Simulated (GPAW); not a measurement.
Consider VPbO3 (Pm-3m).

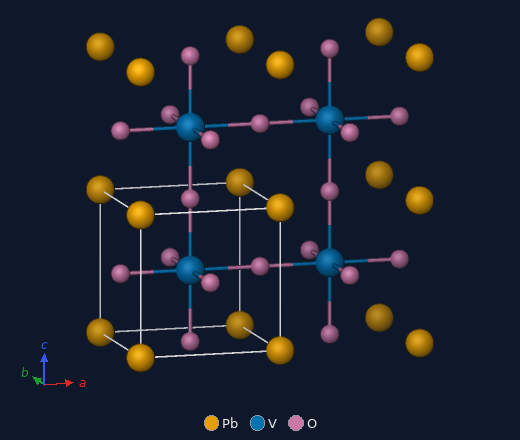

The structure (lead orange, vanadium blue, oxygen pink). 2×1×2 cells are drawn. Some periodic images of atoms are drawn too.

```xyz
5
Lattice="3.9326 0.0000 0.0000 0.0000 3.9326 0.0000 0.0000 0.0000 3.9326" Properties=species:S:1:pos:R:3 pbc="T T T"
Pb    0.0000    0.0000    0.0000
V     1.9663    1.9663    1.9663
O     1.9663    0.0000    1.9663
O     1.9663    1.9663    0.0000
O     0.0000    1.9663    1.9663
```

Absorber: atom 2, with 6 O at 1.97 Å (octahedral, site symmetry m-3m). Method: GPAW, LDA + U (V 3.3 eV), excited-electron core hole (neutral cell), 20-atom cell with 6.8 Å between holes, 5×5×5 k points, dipole transitions, Gaussian full width 1.01 eV up to 4 eV, rising linearly to 3.5 eV at 25 eV, without spin-orbit coupling.

Question: Predict the near-edge structure at the V K edge.

Main maxima up to 30 eV above the zero (height): 4.0 eV (0.40), 14.0 eV (2.74), 20.6 eV (3.38) and 28.2 eV (2.71). A K edge sees empty p states. The first eV above the zero hold little dipole weight, as the lowest empty bands are of d character; the main edge, of 4p character, rises through 0.6 near 11 eV above the zero. 

The V K spectrum (energy from the lowest empty level; intensity scaled to a mean of 1 over the first 20 eV):

```csv
E (eV),intensity
-2.0,0.00
-0.5,0.00
1.0,0.02
2.5,0.18
4.0,0.40
5.5,0.14
7.0,0.01
8.5,0.00
10.0,0.12
11.5,1.03
13.0,2.39
14.5,2.61
16.0,1.42
17.5,1.71
19.0,2.78
20.5,3.37
22.0,2.80
23.5,1.75
25.0,1.58
26.5,2.21
28.0,2.70
29.5,2.41
31.0,1.86
```

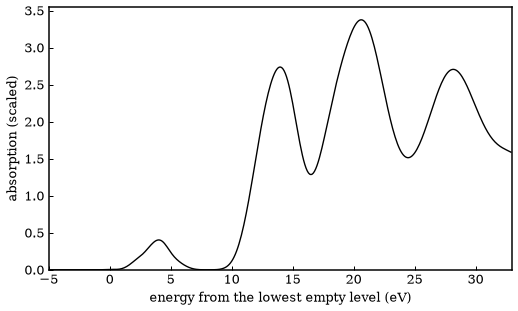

The V K edge.

The hole lies in one spin channel, while the script sums the empty states of both and takes the lower zero; where the two channels are split, this blurs and shifts the curve. The unit cell's mesh shows no gap over 0.35 eV. That is right for a metallic compound; for a small-gap or correlated insulator it would be the fault of the functional or of the assumed magnetic order, and the hole would be screened too well. Quadrupole 1s→3d transitions, which feed the pre-edge, are not in the dipole spectrum. The spins start ferromagnetically in a simple order, which needn't be the measured one; gap and edge can depend on it. Lifetime broadening is put in by hand, and intensities beyond about 20 eV depend on it and on the partial waves. The structure is a computed Materials Project entry and may be a hypothetical form.

Wall times of the underlying runs (GPAW, LDA+U, spin-polarised, VPbO3, cutoff 500 eV), all on 4 MPI ranks of Arm Neoverse N1, shared host:

| run | atoms | k-mesh | spectrum's k-mesh | empty bands | core hole | wall time |
| --- | --- | --- | --- | --- | --- | --- |
| SCF | 5 | 6×6×6 | – | – | – | 31 s |
| core-level spectrum | 20 | 5×5×5 | 5×5×5 | 167 | XCH | 39 min |

[Banner, clock and machine lines of the logs are left out without a mark of their own.]

[Logs are printed without paths, hosts, clocks, repeated set-up lines and the standing remarks that a program may print on its own settings, such as how far it seeks lower states.]

[Hosts, paths, dates, database ids (printed as entryN), source tags and the programs' standing remarks are cut or masked in the printed files.]

[Lists of maxima count a maximum above −3 eV only where it reaches 4 % of the highest in the window and stands out from its surroundings by 2 % of it (1.5 % where it reaches 55 %); shoulders and weaker maxima are passed over, and of the rest the first, up to two pre-edge ones and the few strongest are named.]
